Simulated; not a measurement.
# Ag: phonons at three volumes

Ag (space group P6₃/mmc, No. 194); a = 2.866 Å and c = 4.698 Å. Phonons computed with PBEsol in the unnamed code at this volume V and at 0.97 and 1.03 V.

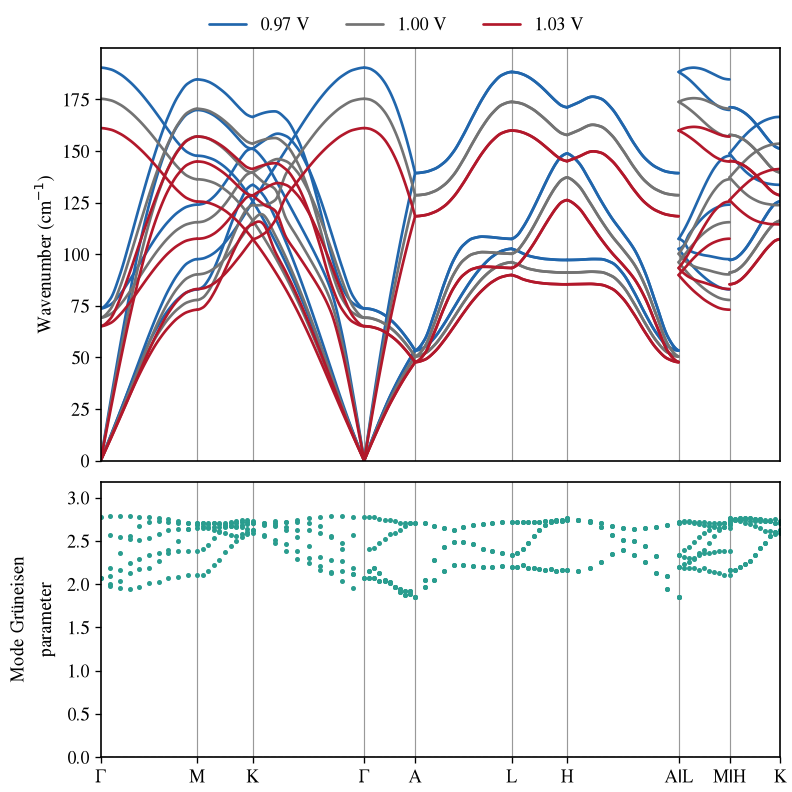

From 97 to 103 % of the volume the highest frequency goes from 190 cm⁻¹ to 162 cm⁻¹. Every branch softens as the crystal expands. The lower panel gives the mode Grüneisen parameters, −d ln ω / d ln V, one dot for each branch and wavevector. Their median on this path is 2.56.

Ag normally takes another structure (Fm3̄m).

The underlying crystal structure is not the ambient form of Ag, or its cell was measured under non-ambient conditions.

Measured cost of this study's runs, whether or not they are used above (unnamed code, PBEsol, Ag, 2 atoms, cutoff 420 eV), all on 4 threads of Intel Xeon 6975P-C (Granite Rapids), shared host:

| run | k-mesh | q-mesh | runs | wall time |
| --- | --- | --- | --- | --- |
| SCF | 9×9×4 | – | 1 | 0.57 s |
| cell relaxation | 18×18×10 | – | 1 | 13 s |
| cell relaxation | 18×18×12 | – | 3 | 5.8 to 8.8 s each |
| DFPT phonons | 18×18×12 | – | 1 | 31 s |
| DFPT phonons | 18×18×12 | 6×6×4 | 3 | 19 to 21 min each |
